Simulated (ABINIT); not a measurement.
# Band structures of BN, AlN and GaN

BN, AlN and GaN in one structure type (P6₃mc), each from an LDA calculation by ABINIT. They differ in one element alone, B, Al and Ga, which stand in one column of the periodic table. Each panel has its zero at its own valence-band top.

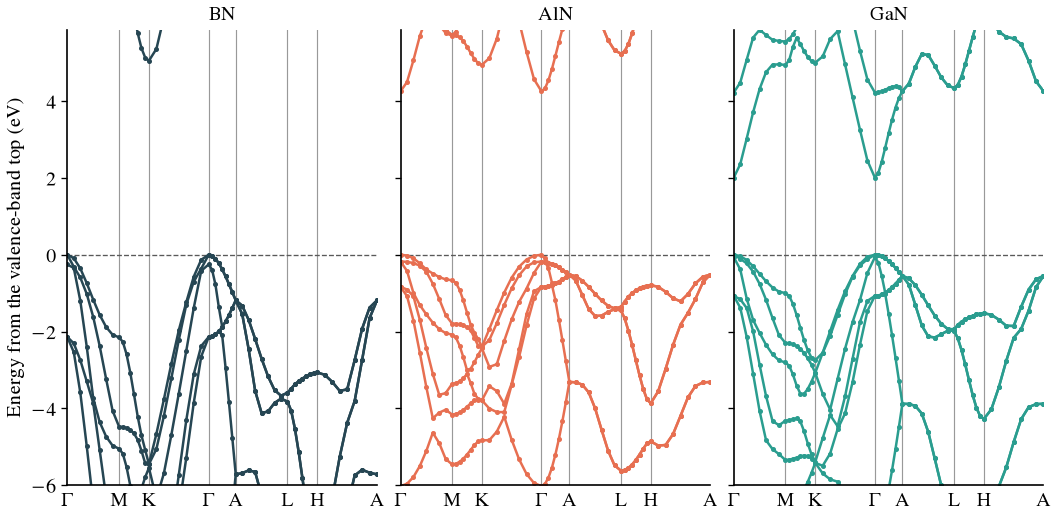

| compound | a (Å) | gap on the path (eV) | kind | valence top | conduction bottom |
| --- | --- | --- | --- | --- | --- |
| BN | 2.54 | 5.05 | indirect | Γ | K |
| AlN | 3.11 | 4.25 | direct | Γ | Γ |
| GaN | 3.18 | 2.01 | direct | Γ | Γ |

From BN to GaN the gap falls at each step, from 5.05 to 2.01 eV. BN is indirect, AlN is direct and GaN is direct.

Measured cost of this study's runs, whether or not they are used above (ABINIT, LDA, 4 atoms, cutoff 36 Ha), on shared hosts:

| run | formula | k-mesh | hardware | wall time |
| --- | --- | --- | --- | --- |
| SCF | BN | 9×9×6 | 4 MPI ranks of Arm Neoverse V2 | 8 s |
| bands | BN | – | 4 MPI ranks of Arm Neoverse V2 | 7.4 s |
| SCF | AlN | 6×6×4 | 4 MPI ranks of Arm Neoverse N1 | 14 s |
| bands | AlN | – | 4 MPI ranks of Arm Neoverse N1 | 20 s |
| SCF | GaN | 6×6×4 | 4 MPI ranks of Arm Neoverse V2 | 17 s |
| bands | GaN | – | 4 MPI ranks of Arm Neoverse V2 | 25 s |

Each time is that of one step. Some steps read the files of earlier runs, which need not all be listed here.
